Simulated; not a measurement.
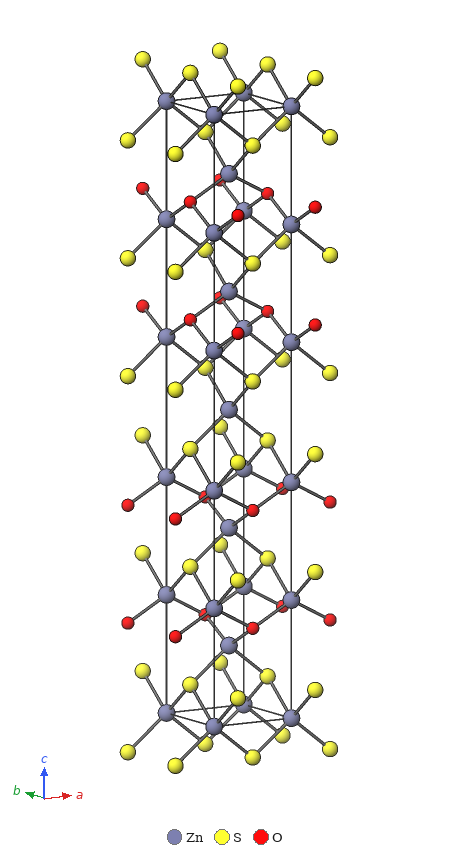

Shown here is a ball-and-stick view of the crystal, taken from a general direction. The parallelepiped is the conventional unit cell. Some neighbours outside the box are added.

Zn5S3O2, space group I-4m2 (No. 119), a = 3.65 Å, b = 3.65 Å, c = 24.99 Å, α = 90.00°, β = 90.00°, γ = 90.00°.

Computational set-up: DFT PBE, scalar-relativistic, plane waves, PAW, a kinetic-energy cutoff of 420 eV, k-points about 0.24 Å⁻¹ apart, Gaussian smearing of 0.02 eV, no spin polarisation.

How large a gap does the method give, if there is one?

Answer. A semiconductor at this level, with a gap of 0.85 eV, direct.

Source of the structure: a structure type filled with these elements by a generator (whether the compound takes this form wasn't checked). Earlier steps of the study, as a rule a relaxation of our own, may have changed the cell and positions, so they can lie some per cent off the listed ones. It went into a calculation with the program.

Time and hardware: the run behind this (10 atoms in its input, 3 SCF iterations) took 25 s (wall time) on 4 threads of Intel Xeon at 2.6 GHz (Ice Lake), with a peak memory of 0.99 GiB. The host was shared, and the program was a development build.
